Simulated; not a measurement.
# Magnetic order in a calculation of GdScSi

GdScSi in the tetragonal space group I4/mmm. Collinear spins, PBEsol+U. Red arrows stand for moments up, blue ones for moments down; the arrows' direction in space is only a way to draw them. Other atoms are drawn small. Thin lines mark a cell that repeats in the calculation.

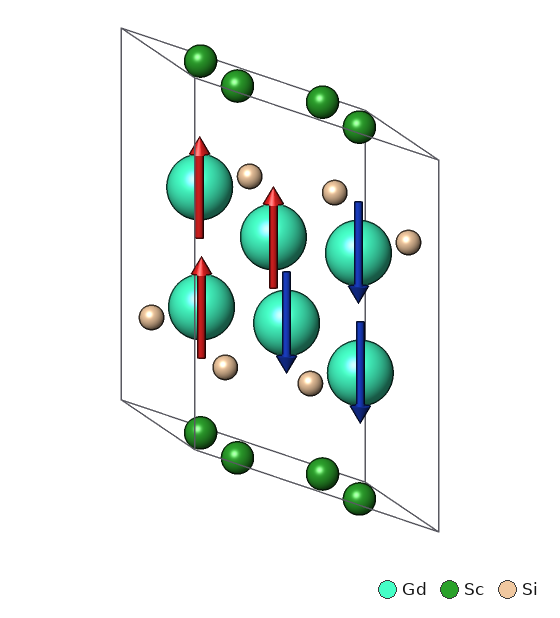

The Gd atoms carry 7.16 μB each, as the program attributes them to the atoms. Counted once each, as many moments point up as down, so the order is antiferromagnetic; the picture shows some atoms more than once. Seen from any one Gd atom, of the 4 Gd at 3.73 Å, 2 are parallel and 2 antiparallel; all four Gd at 4.23 Å are antiparallel; the one Gd at 5.55 Å is antiparallel. Whether this order is the lowest in energy takes runs of other orders to tell.

The run (SCF, PBEsol+U, spin-polarised, GdScSi, 12 atoms, k-mesh 12×12×6, cutoff 420 eV) took 4.3 min on 4 threads of Arm Neoverse N1, shared host.
